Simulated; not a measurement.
## Magnetic state of FeH2O2 from several starts

Wanted: the moments of FeH2O2 and the energy of each order that was tried.

Method: LDA with U = 4.5 eV on Fe d; plane-wave spin-polarised DFT, collinear, default PAW files, self-consistent single point.

**1. The structure**

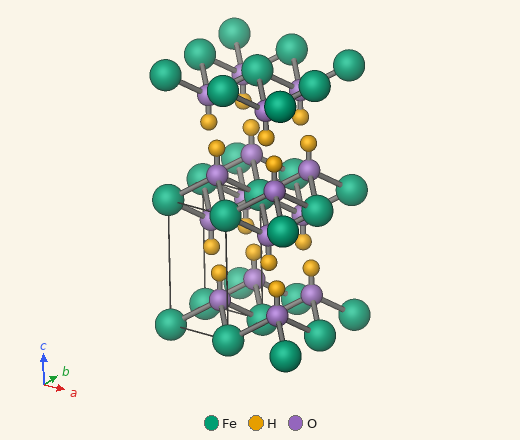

The starting structure, seen slightly off an axis (iron teal, hydrogen orange, oxygen purple). 2×2×2 cells are drawn. Bonds to atoms that aren't drawn are left out. Some periodic images of atoms are drawn too.

Coordinates:

```cif
data_structure
_symmetry_space_group_name_H-M 'P-3m1'
_symmetry_Int_Tables_number 164
_cell_length_a 3.2433
_cell_length_b 3.2433
_cell_length_c 4.4856
_cell_angle_alpha 90.000
_cell_angle_beta 90.000
_cell_angle_gamma 120.000
_cell_volume 40.86
loop_
_atom_site_label
_atom_site_type_symbol
_atom_site_symmetry_multiplicity
_atom_site_Wyckoff_symbol
_atom_site_fract_x
_atom_site_fract_y
_atom_site_fract_z
_atom_site_occupancy
Fe1 Fe 1 a 0.00000 0.00000 0.00000 1
H1 H 2 d 0.33333 0.66667 0.55686 1
O1 O 2 d 0.33333 0.66667 0.77232 1
```

**2. Order 1, typed as ferro +**

The density is converged from the given moments; the state reached depends on that start.

All moments start parallel, the simplest order.

Input file input.yaml:

```yaml
crystal:
  lattice:
    - [3.2433433422, 0.0, 0.0]
    - [-1.6216716711, 2.8088177275, 0.0]
    - [0.0, 0.0, 4.4856041235]
  atoms:
    - { symbol: Fe, position: [0.0, 0.0, 0.0], spin: 4.0 }
    - { symbol: H, position: [0.33333333, 0.66666667, 0.55685685] }
    - { symbol: H, position: [0.66666667, 0.33333333, 0.44314315] }
    - { symbol: O, position: [0.33333333, 0.66666667, 0.77231656] }
    - { symbol: O, position: [0.66666667, 0.33333333, 0.22768344] }
magnetization:
  spin_polarized: true
kpoints:
  mp_grid: { grid: [10, 10, 6] }
hamiltonian:
  xc: lda
  hubbard:
    sites: [{ species: Fe, l: d, u_eff: 4.5 }]
    projectors: ortho-atomic
scf:
  occupations: { method: fermi_dirac, width: 0.1 }
checkpoint:
  write: ground.run
  compress: false
  write_wavefunctions: false
  write_every: 100000
```

Run with:

```console
dft run input.yaml --threads 4 --pin off --max-ram 8192MiB --backend cpu --events-out ev --progress --plain --runs-dir out
```

Numbers of over 12 decimals in the logs are rounded to 6 here.

What it wrote:

```text
Engine: dft, aarch64-unknown-linux-gnu
Pseudopotentials: kind: paw
Pseudopotential: Fe, paw, valence charge 16, recommended cutoff 420 eV (normal), Fe.paw
Pseudopotential: H, paw, valence charge 1, recommended cutoff 420 eV (normal), H.paw
Pseudopotential: O, paw, valence charge 6, recommended cutoff 420 eV (normal), O.paw
Functional definition: SPW92
  exchange = slater_x
  correlation = pw_c
Crystal: 5 atoms, lattice volume = 40.864 Å³
Basis set: ecut = 420 eV, 795 PW (Γ)
Bands: 22, of which v1, the nominal top of the filled ones, is band 15 counted from 1 (14 counted from 0)
Symmetry: 12 space group operations
Space group: P-3m1 (ITA 164), of the structure as read, at distance tolerance 3.4e-5 Å
Magnetic group: BNS 164.85 (UNI 1315), of the structure as read, at distance tolerance 3.4e-5 Å
k-points: 72 of 600
Non-local potential: Fe, projectors of the file, l = 0: 3, l = 1: 2, l = 2: 3, l = 3: 1
Non-local potential: H, projectors of the file, l = 0: 2, l = 1: 1
Non-local potential: O, projectors of the file, l = 0: 2, l = 1: 2, l = 2: 1
PAW form: soft (Blöchl's): semilocal exchange-correlation on the pseudo side does not see the compensation charge
PAW frozen core: Fe, regenerated for the run's functional, and the local potential with it (the file was generated under x = pbe(κ = 0.804, μ = 0.219515), c = pbe(β = 0.066725))
PAW frozen core: O, regenerated for the run's functional, and the local potential with it (the file was generated under x = pbe(κ = 0.804, μ = 0.219515), c = pbe(β = 0.066725))
PAW one-centre angular grid: Fe, 590 points (default); XC on 64 Gauss nodes
PAW one-centre angular grid: H, 110 points (default); XC on 64 Gauss nodes
PAW one-centre angular grid: O, 110 points (default); XC on 64 Gauss nodes
Initial density: superposition of atomic densities (chi_scale 0.1, normalization cell, long waves kept (reshape's long-wave potential 0.09 eV rms))
Starting moments: Σ|m| = 4 μB on 1 of 5 sites
Initial wavefunctions: pseudopotential atomic-orbital guess
Functional: x = slater, c = lda
SCF iter   1: F=—  HF=-5562.986894 eV  |F-HF|=—  |Δ(HF+E_count)|=         —  Δρ=2.48e-1 (↑8.09e-2 ↓2.48e-1)  dr2=4.43e1  dr2_m=3.01e0  M=2.474 μB ∫|m|=2.474 μB  β_m=0.30  ethr=3.10e-3  ⟨swp⟩=5.0  Hψ=12691  notcnv=0
preconditioner: auto → none  [metal: Δε(μ)=0.007 eV  Ē_g=14.560 eV  σ=0.100 eV  W_gap=0.02  n_scr=8 (ndim 8)  ℏωp=27.2 eV  f_vac=0.000  D(μ)=5.81/eV (n_scr^D=96)  sad-step TF]
SCF iter   2: F=—  HF=-5559.534417 eV  |F-HF|=—  |Δ(HF+E_count)|=    3.45e0  Δρ=5.55e-2 (↑5.55e-2 ↓5.54e-2)  dr2=3.24e0  dr2_m=3.76e-1  M=4.000 μB ∫|m|=4.001 μB  β_m=1.00  ethr=3.10e-3  ⟨swp⟩=3.5  Hψ=8594  notcnv=0  defer=144
SCF iter   3: F=—  HF=-5558.713679 eV  |F-HF|=—  |Δ(HF+E_count)|=   8.21e-1  Δρ=3.89e-2 (↑2.38e-2 ↓3.89e-2)  dr2=5.68e-1  dr2_m=6.29e-2  M=4.000 μB ∫|m|=4.016 μB  β_m=1.00  ethr=3.10e-3  ⟨swp⟩=2.4  Hψ=6655  notcnv=0  defer=123
SCF iter   4: F=—  HF=-5559.088190 eV  |F-HF|=—  |Δ(HF+E_count)|=   3.75e-1  Δρ=2.18e-2 (↑1.72e-2 ↓2.18e-2)  dr2=1.73e-1  dr2_m=4.72e-3  M=4.000 μB ∫|m|=4.023 μB  β_m=0.30  ethr=1.89e-3  ⟨swp⟩=2.1  Hψ=5892  notcnv=0  defer=118
Mixer restart at iter 4: flushing history
spin-set hold released at iteration 4 (site moments contracting): the magnetisation degrees of freedom join the quasi-Newton model from the next iteration; the mixer history was flushed
SCF iter   5: F=—  HF=-5559.442247 eV  |F-HF|=—  |Δ(HF+E_count)|=   3.54e-1  Δρ=1.61e-2 (↑1.15e-2 ↓1.61e-2)  dr2=8.10e-2  dr2_m=4.34e-3  M=4.000 μB ∫|m|=4.020 μB  β_m=0.65  ethr=5.76e-4  ⟨swp⟩=2.0  Hψ=3717  notcnv=0  defer=118
SCF iter   6: F=—  HF=-5559.877370 eV  |F-HF|=—  |Δ(HF+E_count)|=   4.35e-1  Δρ=7.02e-3 (↑7.02e-3 ↓6.71e-3)  dr2=5.92e-2  dr2_m=1.29e-4  M=4.000 μB ∫|m|=4.010 μB  β_m=0.54  ethr=2.70e-4  ⟨swp⟩=2.1  Hψ=7155  notcnv=0  defer=121
SCF iter   7: F=—  HF=-5559.862056 eV  |F-HF|=—  |Δ(HF+E_count)|=   1.53e-2  Δρ=2.43e-3 (↑1.69e-3 ↓2.43e-3)  dr2=4.63e-3  dr2_m=2.24e-4  M=4.000 μB ∫|m|=4.011 μB  β_m=0.54  ethr=1.97e-4  ⟨swp⟩=2.4  Hψ=6071  notcnv=0  defer=176
SCF iter   8: F=—  HF=-5559.861048 eV  |F-HF|=—  |Δ(HF+E_count)|=   1.01e-3  Δρ=7.63e-4 (↑2.68e-4 ↓7.63e-4)  dr2=2.51e-4  dr2_m=5.08e-5  M=4.000 μB ∫|m|=4.011 μB  β_m=0.53  ethr=1.54e-5  ⟨swp⟩=2.1  Hψ=4063  notcnv=0  defer=176
SCF iter   9: F=—  HF=-5559.861026 eV  |F-HF|=—  |Δ(HF+E_count)|=   2.20e-5  Δρ=2.79e-4 (↑2.21e-4 ↓2.79e-4)  dr2=2.84e-5  dr2_m=1.32e-5  M=4.000 μB ∫|m|=4.010 μB  β_m=0.54  ethr=8.37e-7  ⟨swp⟩=2.1  Hψ=4909  notcnv=0  defer=176
SCF iter  10: F=—  HF=-5559.861046 eV  |F-HF|=—  |Δ(HF+E_count)|=   2.02e-5  Δρ=8.55e-5 (↑6.98e-5 ↓8.55e-5)  dr2=2.60e-7  dr2_m=2.16e-6  M=4.000 μB ∫|m|=4.010 μB  β_m=0.74  ethr=9.47e-8  ⟨swp⟩=2.5  Hψ=4540  notcnv=0  defer=176
SCF iter  11: F=—  HF=-5559.861047 eV  |F-HF|=—  |Δ(HF+E_count)|=   1.42e-6  Δρ=2.25e-5 (↑2.25e-5 ↓2.11e-5)  dr2=3.89e-7  dr2_m=1.34e-7  M=4.000 μB ∫|m|=4.010 μB  β_m=0.68  ethr=3.33e-10  ⟨swp⟩=3.1  Hψ=7920  notcnv=0
SCF iter  12: F=-5559.861047 eV  HF=-5559.861047 eV  |F-HF|=4.25e-9  |Δ(HF+E_count)|=   9.54e-8  Δρ=4.26e-6 (↑4.26e-6 ↓3.63e-6)  dr2=3.84e-9  dr2_m=4.27e-9  M=4.000 μB ∫|m|=4.010 μB  ethr=3.33e-10  ⟨swp⟩=1.0  Hψ=8021  notcnv=0
SCF 1 converged in 12 iterations: F = -5559.861047 eV  dr2 = 3.84e-9
  greatest PAW one-centre occupation: 1.006 electrons in one spin orbital (limit 2), on the Fe atom at site 0 (counted from 0), in its partial waves of l = 1
Symmetry: 4 space group operations
k-points: 172 of 600
Initial density: read from a saved state, or passed on in memory by an earlier SCF of this step, an earlier step, the calling program or the single point that the run made first
Starting moments: Σ|m| = 4 μB on 1 of 5 sites; this step starts from the density that it was given
Initial wavefunctions: those read from a saved state, or passed on in memory by an earlier step or the calling program
iter 1 solved again at ethr=1.27e-11 eV; its pass at ethr=3.33e-6 eV (dr2=3.81e-9 eV) is discarded
SCF iter   1: F=—  HF=-5559.861047 eV  |F-HF|=—  |Δ(HF+E_count)|=         —  Δρ=4.21e-6 (↑4.21e-6 ↓3.63e-6)  dr2=3.81e-9  dr2_m=4.21e-9  M=4.000 μB ∫|m|=4.010 μB  ethr=1.27e-11  ⟨swp⟩=1.0  Hψ=40518  notcnv=0
preconditioner: auto → none  [insulator: Δε(μ)=2.173 eV  Ē_g=14.556 eV  σ=0.100 eV  W_gap=1.00  n_scr=8 (ndim 8)  ℏωp=27.2 eV  f_vac=0.030  D(μ)=0.00/eV (n_scr^D=0)  ε∞_Penn≈4.5]
SCF iter   2: F=—  HF=-5559.861048 eV  |F-HF|=—  |Δ(HF+E_count)|=   2.44e-7  Δρ=3.75e-5 (↑2.89e-5 ↓3.75e-5)  dr2=1.45e-6  dr2_m=1.11e-8  M=4.000 μB ∫|m|=4.010 μB  ethr=3.33e-6  ⟨swp⟩=1.0  Hψ=28322  notcnv=0
SCF iter   3: F=-5559.861047 eV  HF=-5559.861047 eV  |F-HF|=1.14e-8  |Δ(HF+E_count)|=   2.41e-7  Δρ=4.46e-6 (↑4.46e-6 ↓3.03e-6)  dr2=1.23e-8  dr2_m=4.73e-10  M=4.000 μB ∫|m|=4.010 μB  ethr=3.33e-10  ⟨swp⟩=1.2  Hψ=16590  notcnv=0
an SCF along what the orbitals of the run's state read of its open shells (or to have them read: on a GPU, or by another smearing), with 8 of the crystal's symmetry operations given up (172 k-points in place of 72), reached no lower state that the run goes on to. This is no proof of a minimum
SCF converged after 12 iterations
Magnetization: 4.0000 μB (17.0000 up, 13.0000 down)
Absolute magnetization: 4.0099 μB (∫|ρ↑−ρ↓|, with the PAW one-centre terms)
Spin contamination: 0.0060 ħ² per cell (⟨S²⟩ above its minimum at these occupations)
Per-site moments (μB) at R_I (Å): [(3.463081, 0.879842), (0.00125521, 0.398668), (0.00125521, 0.398668), (0.040832, 0.398668), (0.040832, 0.398668)]
Free energy (F): -5559.861047 eV
Harris-Foulkes:  -5559.861047 eV  (|F-HF|=4.25e-9)
Internal energy: -5559.861047 eV  (E = F + TS)
E sigma→0 (E₀):  -5559.861047 eV
Entropy (-TS):   -0.000001 eV (-0.000 meV/atom)
Fermi energy:    7.931346 eV
--- Per-component energies (eV) ---
  E_band       = -429.728991
  E_kinetic    = 715.316799
  E_local      = -3914.332331  (includes V_loc(G=0)·N_el)
  E_nonlocal   = 340.231010
  E_hartree    = 1588.379224
  E_xc         = -274.153721
  E_vxc        = -353.789874  (∫ρ·V_xc dr)
  E_hubbard    = 0.710360  (on-site DFT+U / exact-exchange correction)
  E_vhub       = -12.722052  (the Hubbard potential's part of the band-sum identity)
  E_paw        = -1606.893255  (= ΣΔE_a)
  E_vpaw       = -381.195876  (= ΣTr[D̂ρ^β])
  E_aug_tail   = 0.003392  (compensation charges beyond the density's cutoff)
  E_ewald      = -2409.717904
  E_core_change = 0.595379  (= ΣΔE_core)
  E_smearing   = -0.000001  (= −TS)
  E_closure    = 0.000000  (closes the sum)
  Σ components = -5559.861047   (vs F -5559.861047, Δ=0.00e0)
Occupation matrices written to <dir>
```

Elapsed: 16 s, on 4 threads of Arm Neoverse V1, shared host; peak memory 0.97 GiB; 57 s of CPU time.

Site moment by atom:

```
atom  site moment (μB)
 Fe1              3.46
  H2              0.00
  H3              0.00
  O4              0.04
  O5              0.04
```

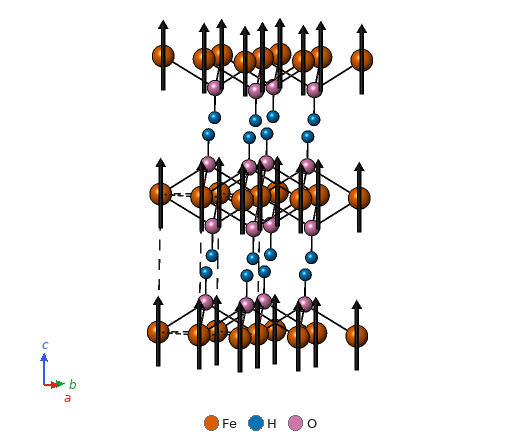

Site moment as arrows, the longest 3.46 μB. Up and down stand for the sign. Arrows give size and sign along the axis of quantisation, drawn up and down the page. Bonds to atoms that aren't drawn are left out. 2×2×2 cells are drawn. Some periodic images of atoms are drawn too.

The run ends ferromagnetic, with moments up to 3.46 μB.

**3. Start 2: antiferro q=(0,1/2,1/2) +−**

Wavevectors q are in fractions of the reciprocal vectors of the first cell as typed.

Opposed moments come next.

To compare like with like, the orbital state of the lowest run so far is carried over.

This order needs a doubled cell of 10 atoms.

Input file input.yaml:

```yaml
crystal:
  lattice:
    - [3.2433433422, 0.0, 0.0]
    - [-3.2433433422, 5.617635455, 0.0]
    - [-1.6216716711, 2.8088177275, 4.4856041235]
  atoms:
    - { symbol: Fe, position: [0.0, 0.0, 0.0], spin: 4.0 }
    - { symbol: Fe, position: [0.0, 0.5, 0.0], spin: -4.0 }
    - { symbol: H, position: [0.33333333, 0.05490491, 0.55685685] }
    - { symbol: H, position: [0.33333333, 0.55490491, 0.55685685] }
    - { symbol: H, position: [0.66666667, 0.94509509, 0.44314315] }
    - { symbol: H, position: [0.66666667, 0.44509509, 0.44314315] }
    - { symbol: O, position: [0.33333333, 0.947175055, 0.77231656] }
    - { symbol: O, position: [0.33333333, 0.447175055, 0.77231656] }
    - { symbol: O, position: [0.66666667, 0.052824945, 0.22768344] }
    - { symbol: O, position: [0.66666667, 0.552824945, 0.22768344] }
magnetization:
  spin_polarized: true
kpoints:
  mp_grid: { grid: [9, 9, 9] }
hamiltonian:
  xc: lda
  hubbard:
    occupation_matrices:
      a0_more:
        matrix:
          - [0.9958, 0.0, 0.0, 0.0, 0.0]
          - [0.0, 0.9971, 0.0, 0.0, 0.001]
          - [0.0, 0.0, 0.9971, 0.001, 0.0]
          - [0.0, 0.0, 0.001, 0.9969, 0.0]
          - [0.0, 0.001, 0.0, 0.0, 0.9969]
      a0_less:
        matrix:
          - [0.9818, 0.0, 0.0, 0.0, 0.0]
          - [0.0, 0.0861, 0.0, 0.0, -0.0477]
          - [0.0, 0.0, 0.0861, -0.0477, 0.0]
          - [0.0, 0.0, -0.0477, 0.073, 0.0]
          - [0.0, -0.0477, 0.0, 0.0, 0.073]
    sites:
      - { site: 0, l: d, u_eff: 4.5, starting_ns: [{ spin: up, occupation_matrix: a0_more }, { spin: down, occupation_matrix: a0_less }] }
      - { site: 1, l: d, u_eff: 4.5, starting_ns: [{ spin: up, occupation_matrix: a0_less }, { spin: down, occupation_matrix: a0_more }] }
    projectors: ortho-atomic
scf:
  occupations: { method: fermi_dirac, width: 0.1 }
  lower_state_search: "off"
checkpoint:
  write: ground.run
  compress: false
  write_wavefunctions: false
  write_every: 100000
```

What it wrote:

```text
[...]
Crystal: 10 atoms, lattice volume = 81.727 Å³
Basis set: ecut = 420 eV, 1583 PW (Γ)
Bands: 44, of which v1, the nominal top of the filled ones, is band 30 counted from 1 (29 counted from 0)
Symmetry: 4 space group operations
[...]
k-points: 205 of 729
[...]
Starting moments: Σ|m| = 8 μB on 2 of 10 sites
Starting magnetic order: antiferromagnet; a translation exchanges its spin sublattices: spin-degenerate at every k-point
[...]
the translation (0, 0.5, 0) carries every atom to within crystal.symmetry.tolerance of an atom of its element with the starting moment reversed, but both spin channels are solved: the dense FFT box has an odd point count along it
SCF iter   1: F=—  HF=-11127.873986 eV  |F-HF|=—  |Δ(HF+E_count)|=         —  Δρ=1.32e-1 (↑1.32e-1 ↓1.32e-1)  dr2=4.74e1  dr2_m=1.95e0  M=0.000 μB ∫|m|=6.284 μB  β_m=0.30  ethr=3.10e-3  ⟨swp⟩=5.2  Hψ=66246  notcnv=0  defer=193
[...]
spin=Collinear: Kerker preconditioning applied to the charge; magnetization (m = ρ↑ − ρ↓) channel mixes plain (no charge-response kernel on spin).
SCF iter   2: F=—  HF=-11121.320004 eV  |F-HF|=—  |Δ(HF+E_count)|=    6.55e0  Δρ=5.16e-2 (↑5.16e-2 ↓5.16e-2)  dr2=6.31e0  dr2_m=6.22e-1  M=0.000 μB ∫|m|=7.596 μB  β_m=1.00  ethr=3.10e-3  ⟨swp⟩=3.5  Hψ=42443  notcnv=0  defer=1348
[...]
spin=Collinear: Resta preconditioning applied to the charge; magnetization (m = ρ↑ − ρ↓) channel mixes plain (no charge-response kernel on spin).
SCF iter   3: F=—  HF=-11120.155102 eV  |F-HF|=—  |Δ(HF+E_count)|=    1.16e0  Δρ=2.70e-2 (↑2.70e-2 ↓2.70e-2)  dr2=2.59e0  dr2_m=1.24e-2  M=-0.000 μB ∫|m|=7.647 μB  β_m=1.00  ethr=3.10e-3  ⟨swp⟩=2.9  Hψ=33892  notcnv=0  defer=1284
[...]
SCF iter  21: F=-11119.720934 eV  HF=-11119.720934 eV  |F-HF|=3.36e-9  |Δ(HF+E_count)|=   3.75e-8  Δρ=1.67e-6 (↑1.64e-6 ↓1.67e-6)  dr2=6.88e-9  dr2_m=1.79e-10  M=-0.000 μB ∫|m|=7.735 μB  ethr=1.67e-10  ⟨swp⟩=3.0  Hψ=36062  notcnv=0
SCF 1 converged in 21 iterations: F = -11119.720934 eV  dr2 = 6.88e-9
[...]
SCF converged after 21 iterations
Magnetization: -0.0000 μB (30.0000 up, 30.0000 down)
Absolute magnetization: 7.7365 μB (∫|ρ↑−ρ↓|, with the PAW one-centre terms)
[...]
Per-site moments (μB) at R_I (Å): [(3.453733, 0.879842), (-3.453733, 0.879842), (0.000361125, 0.398668), (-0.000360995, 0.398668), (0.000361125, 0.398668), (-0.000360995, 0.398668), (0.013994, 0.398668), (-0.013994, 0.398668), (0.013994, 0.398668), (-0.013994, 0.398668)]
Free energy (F): -11119.720934 eV
[...]
Internal energy: -11119.720934 eV  (E = F + TS)
E sigma→0 (E₀):  -11119.720934 eV
Entropy (-TS):   -0.000001 eV (-0.000 meV/atom)
Fermi energy:    7.995666 eV
[...]
--- Specified on-site occupations, and those of the state reported ---
  electrons in the specified blocks: 12.5676 specified, 12.5759 found
  site 1 (l=d) ↑: largest change of an orbital's occupation 0.0375; electrons 1.3000 specified, 1.3041 found; spectral distance 0.0023
  site 0 (l=d) ↓: largest change of an orbital's occupation 0.0375; electrons 1.3000 specified, 1.3041 found; spectral distance 0.0023
[...]
Occupation matrices written to <dir>
```

The job ended after 46 s (4 threads; peak memory 1.3 GiB).

Site moment by atom:

| atom | site moment (μB) |
| --- | --- |
| Fe1 | 3.45 |
| Fe2 | -3.45 |
| H3 | 0.00 |
| H4 | 0.00 |
| H5 | 0.00 |
| H6 | 0.00 |
| O7 | 0.01 |
| O8 | -0.01 |
| O9 | 0.01 |
| O10 | -0.01 |

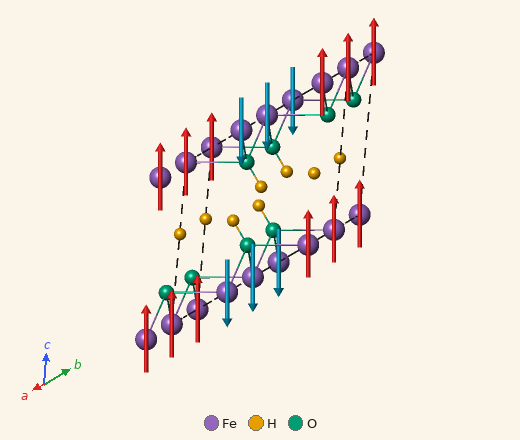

Site moment as arrows, the longest 3.45 μB. Up and down stand for the sign. Arrows give size and sign along the axis of quantisation, drawn up and down the page. The two directions have two colours. Bonds to atoms that aren't drawn are left out. 2×1×1 cells are drawn. Some periodic images of atoms are drawn too.

The run ends antiferromagnetic, with moments up to 3.45 μB, 0.116 meV an atom above the first run in free energy.

**4. Order 3, typed as antiferro q=(0,1/2,0) +−**

A self-consistent run from these starting moments shows which magnetic state they lead to.

To compare like with like, the orbital state of the lowest run so far is carried over.

The cell is doubled to 10 atoms to hold this order.

This run holds the same structure in another cell (c 5.535 → 4.486 Å, α 54.1 → 90.0°, β 107.0 → 90.0°).

input.yaml, the sections that differ from step 3:

```yaml
crystal:
  lattice:
    - [3.2433433422, 0.0, 0.0]
    - [-3.2433433422, 5.617635455, 0.0]
    - [0.0, 0.0, 4.4856041235]
  atoms:
    - { symbol: Fe, position: [0.0, 0.0, 0.0], spin: 4.0 }
    - { symbol: Fe, position: [0.0, 0.5, 0.0], spin: -4.0 }
    - { symbol: H, position: [0.33333333, 0.333333335, 0.55685685] }
    - { symbol: H, position: [0.33333333, 0.833333335, 0.55685685] }
    - { symbol: H, position: [0.66666667, 0.166666665, 0.44314315] }
    - { symbol: H, position: [0.66666667, 0.666666665, 0.44314315] }
    - { symbol: O, position: [0.33333333, 0.333333335, 0.77231656] }
    - { symbol: O, position: [0.33333333, 0.833333335, 0.77231656] }
    - { symbol: O, position: [0.66666667, 0.166666665, 0.22768344] }
    - { symbol: O, position: [0.66666667, 0.666666665, 0.22768344] }
kpoints:
  mp_grid: { grid: [10, 5, 6] }
# magnetization, hamiltonian, scf, checkpoint: as in step 3
```

What it wrote:

```text
[...]
Crystal: 10 atoms, lattice volume = 81.727 Å³
Basis set: ecut = 420 eV, 1595 PW (Γ)
Bands: 44, of which v1, the nominal top of the filled ones, is band 30 counted from 1 (29 counted from 0)
Symmetry: 4 space group operations
[...]
k-points: 96 of 300
[...]
Starting moments: Σ|m| = 8 μB on 2 of 10 sites
[...]
Free energy (F): -11119.721818 eV
[...]
Internal energy: -11119.721817 eV  (E = F + TS)
E sigma→0 (E₀):  -11119.721817 eV
Entropy (-TS):   -0.000001 eV (-0.000 meV/atom)
Fermi energy:    7.981417 eV
[...]
--- Specified on-site occupations, and those of the state reported ---
  electrons in the specified blocks: 12.5676 specified, 12.5761 found
[...]
Occupation matrices written to <dir>
[key lines of the parts left out:]
SCF converged after 22 iterations
Magnetization: -0.0000 μB (30.0000 up, 30.0000 down)
```

Elapsed: 28 s, on 4 threads; peak memory 0.82 GiB.

Site moment by atom:

```
atom  site moment (μB)
 Fe1              3.45
 Fe2             -3.45
  H3              0.00
  H4              0.00
  H5              0.00
  H6              0.00
  O7             -0.01
  O8              0.01
  O9              0.01
 O10             -0.01
```

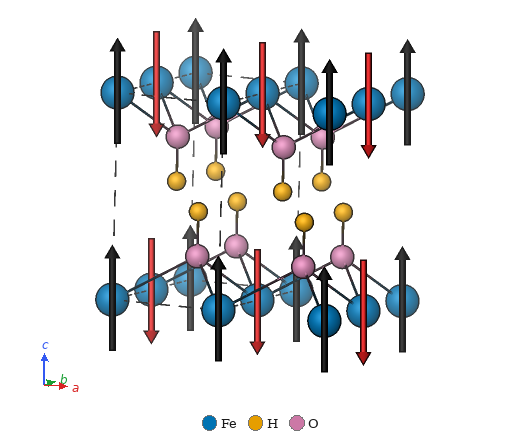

Site moment as arrows, the longest 3.45 μB. Up and down stand for the sign. Arrows give size and sign along the axis of quantisation, drawn up and down the page. The two directions have two colours. Bonds to atoms that aren't drawn are left out. 2×1×1 cells are drawn. Some periodic images of atoms are drawn too.

The run ends antiferromagnetic, with moments up to 3.45 μB.

(Part 1 of 2 ends here.)

[Logs and program files are shortened in this print: banners, set-up blocks, solver, clock and traceback lines can be left out without a mark of their own.]

[Logs are printed without paths, hosts, clocks, repeated set-up lines and the standing remarks that a program may print on its own settings, such as how far it seeks lower states.]

[Hosts, paths, dates, database ids (printed as entryN), source tags and the programs' standing remarks are cut or masked in the printed files.]

[Where a cell is said to come from a database of computed structures, the database is the Materials Project.]
